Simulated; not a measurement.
**C on a Ru(001) slab cut from the P6_3/mmc phase: a line through a two-coordinate scan**

Aim: follow the energy of C on a Ru(001) slab cut from the P6_3/mmc phase (4 atoms of substrate and one adsorbate in a 1 × 1 cell) along one coordinate, height of C5 above the plane of Ru4, with the other held at position of C5 along the first surface vector, from above Ru4 = 0.89 Å.

Program: an electronic-structure code. Level of theory: DFT LDA, scalar-relativistic, plane waves, PAW. These are calculated values, not measurements.

5 further runs of the same task are left out: 1 that didn't finish, 4 set aside as unsound or not needed. Runs told in other sessions of the task aren't counted.

### 1 The structure to begin with

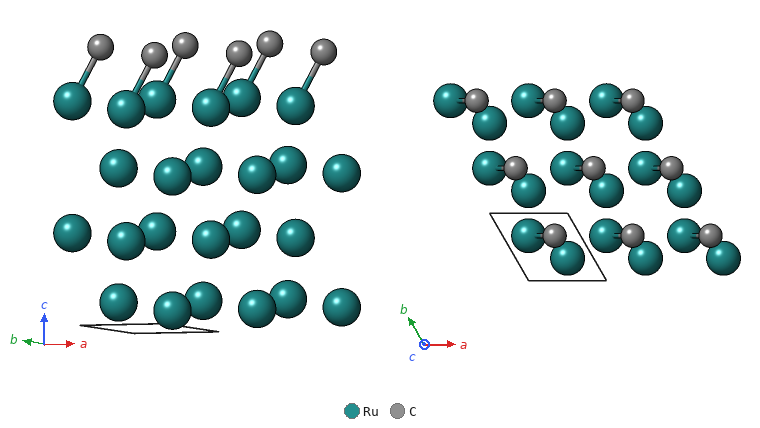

The starting structure, seen from the side (left, normal up) and from above (right) (ruthenium teal, carbon grey; 3×3 surface cells (two deep in side views), with atoms on the cell's edges repeated; the outline under the slab is one cell, and the vacuum is left out).

Structure file:

```cif
data_structure
_symmetry_space_group_name_H-M 'P 1'
_symmetry_Int_Tables_number 1
_cell_length_a 2.6741
_cell_length_b 2.6741
_cell_length_c 23.2622
_cell_angle_alpha 90.000
_cell_angle_beta 90.000
_cell_angle_gamma 120.000
_cell_volume 144.05
loop_
_atom_site_label
_atom_site_type_symbol
_atom_site_fract_x
_atom_site_fract_y
_atom_site_fract_z
_atom_site_occupancy
Ru1 Ru 0.66667 0.33333 0.17195 1
Ru2 Ru 0.33333 0.66667 0.26280 1
Ru3 Ru 0.66667 0.33333 0.35328 1
Ru4 Ru 0.33333 0.66667 0.44115 1
C1 C 0.66667 0.66667 0.51337 1
```

This is the geometry of the first run shown, built on a cell relaxed beforehand with the same method.

### 2 Plan of the line

Atoms count from 1 in the order of the input.

C is moved along a line over the surface and along the normal, above a rigid substrate.

First coordinate, position of C5 along the first surface vector, from above Ru4: 6 values from 0.00 to 2.23 Å, periodic. Second coordinate, height of C5 above the plane of Ru4: 7 values from 1.33 to 3.97 Å.

Nothing else is relaxed. Points are written as (first, second).

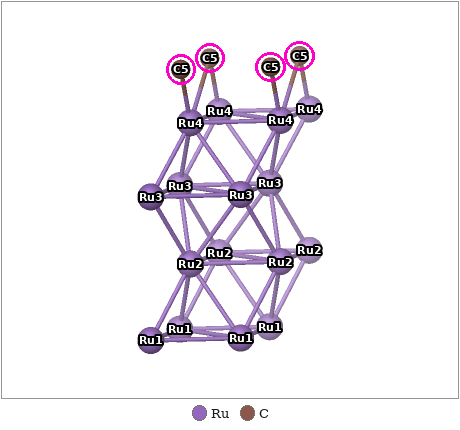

The geometry at (0.89 Å, 1.68 Å). Rings mark the moved atoms.

### 3 The run at (0.89 Å, 1.68 Å)

The cell repeats along c, and a dipole correction in the vacuum removes the field between the copies.

Contents of input.yaml:

```yaml
crystal:
  lattice:
    - [2.6740588489, 0.0, 0.0]
    - [-1.3370294244, 2.3158028943, 0.0]
    - [0.0, 0.0, 23.2622039167]
  atoms:
    - { symbol: Ru, position: [0.6666666667, 0.3333333333, 0.1719527528] }
    - { symbol: Ru, position: [0.3333333333, 0.6666666667, 0.2628031512] }
    - { symbol: Ru, position: [0.6666666667, 0.3333333333, 0.3532811882] }
    - { symbol: Ru, position: [0.3333333333, 0.6666666667, 0.4411535534] }
    - { symbol: C, position: [0.6666666667, 0.6666666667, 0.5133737095], spin: 2.0 }
basis:
  ecutwfc: 420
kpoints:
  mp_grid: { grid: [12, 12, 1] }
hamiltonian:
  xc: lda
  pseudopotentials: { kind: paw, paw: { folder: soft_1 } }
scf:
  occupations: { method: gaussian, width: 0.1 }
output:
  forces: true
  eigenvalues: true
  populations: true
magnetization:
  spin_polarized: true
efield:
  axis: 3
  dipole_correction: true
  ramp_width: 0.04
```

Launch:

```sh
dft run input.yaml --threads 1 --pin off --max-ram 3072MiB --backend cpu --events-out ev --progress --plain --runs-dir out
```

The program printed (excerpt; [...] marks lines left out):

```text
Warning: <dir> the record states the generating functional pbe (its physics header spells it `PBE`), which answers neither for hamiltonian.xc's functional nor for the lda family's — results may be inconsistent (PPs are generated against a specific XC)
[...]
Warning: RAYON_NUM_THREADS=1 ignored (pool sized by the plan → 1); use --threads N
[...]
Pseudopotentials: kind: paw
Pseudopotential: Ru, paw, valence charge 16, recommended cutoff 420 eV (normal), <dir>
Pseudopotential: C, paw, valence charge 4, recommended cutoff 420 eV (normal), <dir>
Functional definition: SPW92
[...]
Crystal: 5 atoms, lattice volume = 144.053 Å³
Basis set: ecut = 420 eV, 2879 PW (Γ)
Bands: 42, of which v1, the nominal top of the filled ones, is band 34 counted from 1 (33 counted from 0)
Symmetry: 1 space group operations
k-points: 74 of 144 (time reversal used)
[...]
Starting moments: Σ|m| = 2 μB on 1 of 5 sites
[...]
SCF iter   1: F=—  HF=-23273.318419 eV  |F-HF|=—  |Δ(HF+E_count)|=         —  Δρ=4.91e-2 (↑4.63e-2 ↓4.91e-2)  dr2=1.14e1  dr2_m=9.06e-1  M=0.183 μB ∫|m|=0.316 μB  β_m=0.33  ethr=3.10e-3  p=-0.000 e·Å  D=-1.72e-6 V/Å  ΔV_dip=0.00 eV  dr2_dipole=8.31e-1  V_vac-E_F(+/−)=6.25/6.25 eV  [...]
spin=Collinear: LDOS preconditioning applied to the charge; magnetization (m = ρ↑ − ρ↓) channel mixes plain (no charge-response kernel on spin).
[...]
density mixer auto → msr1: a metal under ldos (density of states about μ 1.84 of a free-electron gas's, 16 screened modes)
[...]
SCF iter  14: F=-23270.579310 eV  HF=-23270.579310 eV  |F-HF|=7.64e-11  |Δ(HF+E_count)|=  1.49e-10  Δρ=1.88e-7 (↑1.65e-7 ↓1.88e-7)  dr2=4.02e-11  dr2_m=3.64e-11  M=-0.000 μB ∫|m|=0.000 μB  ethr=1.00e-12  p=-0.057 e·Å  D=-7.18e-2 V/Å  ΔV_dip=1.67 eV  dr2_dipole=5.83e-12  [...]
WARN: the starting moments were not kept: the SCF closed with an absolute magnetisation of 1.2e-5 μB, where they sum to 2 μB in size (1 site). That is at most 0.1 of that sum. Measured as dr2_m measures the in/out step, that magnetisation stands 3.2e-11 eV from none, at or under the [...]
SCF converged after 14 iterations
Magnetization: -0.0000 μB (34.0000 up, 34.0000 down)
Absolute magnetization: 0.0000 μB (∫|ρ↑−ρ↓|, with the PAW one-centre terms)
Spin contamination: 0.0000 ħ² per cell (⟨S²⟩ above its minimum at these occupations)
Per-site moments (μB) at R_I (Å): [(-6.778517531911112e-6, 1.079608516031249), (9.84432116034103e-7, 1.0767253863284492), (1.4803750348343553e-6, 1.056668086506365), (-8.219255667913409e-7, 0.7844997481860434), (2.2929572348546147e-7, 0.7844997481860434)]
Free energy (F): -23270.579310 eV
[...]
E sigma→0 (E₀):  -23270.570383 eV
Entropy (-TS):   -0.017854 eV (-3.571 meV/atom)
Fermi energy:    5.607677 eV
Dipole field:    D = -0.071762 V/Å  (p = -0.057129 e·Å, saw-weighted, corrected)
Work function:   Φ+ = 7.1197 eV   Φ− = 5.4504 eV
Levels:          The Fermi level and band energies are counted from a zero that moves with the ramp; work functions are not
[...]
--- Forces (eV/Å), atoms counted from 1 ---
  atom   1  Ru    -0.05428659    -0.04145940     0.92628729
  atom   2  Ru     0.06121266     0.01067508    -0.80725434
  atom   3  Ru    -0.36449079    -0.12856587    -1.77368356
  atom   4  Ru     0.41960341     0.10337344     3.62786917
  atom   5  C     -0.06203045     0.05597757    -1.97305797
[...]
--- Band table (eV; the first three rows and the last of 148) ---
[...]
--- Löwdin populations: 5 sites ---
  site symbol       q [e]    m [muB]
     0     Ru     15.9281    -0.0000
     1     Ru     15.8537     0.0000
     2     Ru     15.8985     0.0000
     3     Ru     15.6808    -0.0000
     4      C      4.1908     0.0000
  spilling = 0.006590 (of n_electrons = 68.000000)
```

Wall time 4.3 min (1 thread of Arm Neoverse N1, shared host); peak memory 0.75 GiB.

From the log: work function 7.12 eV (top face), 5.45 eV (bottom face); dipole along +c -0.057 e·Å per cell.

### 4 Point (0.89 Å, 2.02 Å)

Edit input.yaml of step 3 so:

```diff
@@ -10,3 +10,3 @@
     - { symbol: Ru, position: [0.3333333333, 0.6666666667, 0.4411535534] }
-    - { symbol: C, position: [0.6666666667, 0.6666666667, 0.5133737095], spin: 2.0 }
+    - { symbol: C, position: [0.6666666667, 0.6666666667, 0.5279896935], spin: 2.0 }
 basis:
```

Launch:

```sh
dft run input.yaml --threads 1 --pin off --max-ram 3072MiB --backend cpu --events-out ev --progress --plain --runs-dir out
```

The program printed (excerpt; [...] marks lines left out):

```text
Warning: <dir> the record states the generating functional pbe (its physics header spells it `PBE`), which answers neither for hamiltonian.xc's functional nor for the lda family's — results may be inconsistent (PPs are generated against a specific XC)
[...]
Warning: RAYON_NUM_THREADS=1 ignored (pool sized by the plan → 1); use --threads N
[...]
Pseudopotentials: kind: paw
Pseudopotential: Ru, paw, valence charge 16, recommended cutoff 420 eV (normal), <dir>
Pseudopotential: C, paw, valence charge 4, recommended cutoff 420 eV (normal), <dir>
Functional definition: SPW92
[...]
Crystal: 5 atoms, lattice volume = 144.053 Å³
Basis set: ecut = 420 eV, 2879 PW (Γ)
Bands: 42, of which v1, the nominal top of the filled ones, is band 34 counted from 1 (33 counted from 0)
Symmetry: 1 space group operations
k-points: 74 of 144 (time reversal used)
[...]
Starting moments: Σ|m| = 2 μB on 1 of 5 sites
[...]
WARN: the starting moments were not kept: the SCF closed with an absolute magnetisation of 1.4e-5 μB, where they sum to 2 μB in size (1 site). That is at most 0.1 of that sum. Measured as dr2_m measures the in/out step, that magnetisation stands 4.5e-11 eV from none, at or under the [...]
Per-site moments (μB) at R_I (Å): [(8.151716596786857e-6, 1.079608516031249), (5.558681696814657e-7, 1.0767253863284492), (-1.1012555395893294e-6, 1.056668086506365), (7.957129119446945e-7, 0.9107669390992079), (-1.1813265914766316e-6, 0.9107669390992079)]
Free energy (F): -23269.680990 eV
[...]
E sigma→0 (E₀):  -23269.668042 eV
Entropy (-TS):   -0.025895 eV (-5.179 meV/atom)
Fermi energy:    5.626503 eV
Dipole field:    D = -0.071149 V/Å  (p = -0.056641 e·Å, saw-weighted, corrected)
Work function:   Φ+ = 7.0800 eV   Φ− = 5.4249 eV
Levels:          The Fermi level and band energies are counted from a zero that moves with the ramp; work functions are not
[...]
--- Forces (eV/Å), atoms counted from 1 ---
  atom   1  Ru    -0.03216888    -0.01079517     0.73972724
  atom   2  Ru     0.02493390    -0.00897447    -0.67490447
  atom   3  Ru    -0.21623311    -0.07623402    -0.75905145
  atom   4  Ru     0.50456815     0.13602674     3.48028950
  atom   5  C     -0.28109545    -0.04001138    -2.78604201
[...]
--- Band table (eV; the first three rows and the last of 148) ---
[...]
--- Löwdin populations: 5 sites ---
  site symbol       q [e]    m [muB]
     0     Ru     15.9288     0.0000
     1     Ru     15.8599     0.0000
     2     Ru     15.8723    -0.0000
     3     Ru     15.7140     0.0000
     4      C      4.1819    -0.0000
  spilling = 0.006517 (of n_electrons = 68.000000)
```

Wall time 4.4 min (1 thread of Arm Neoverse N1, shared host); peak memory 0.77 GiB.

Read from this run: work function 7.08 eV (top face), 5.42 eV (bottom face); dipole along +c -0.057 e·Å per cell.

[end of part 1 of 2]
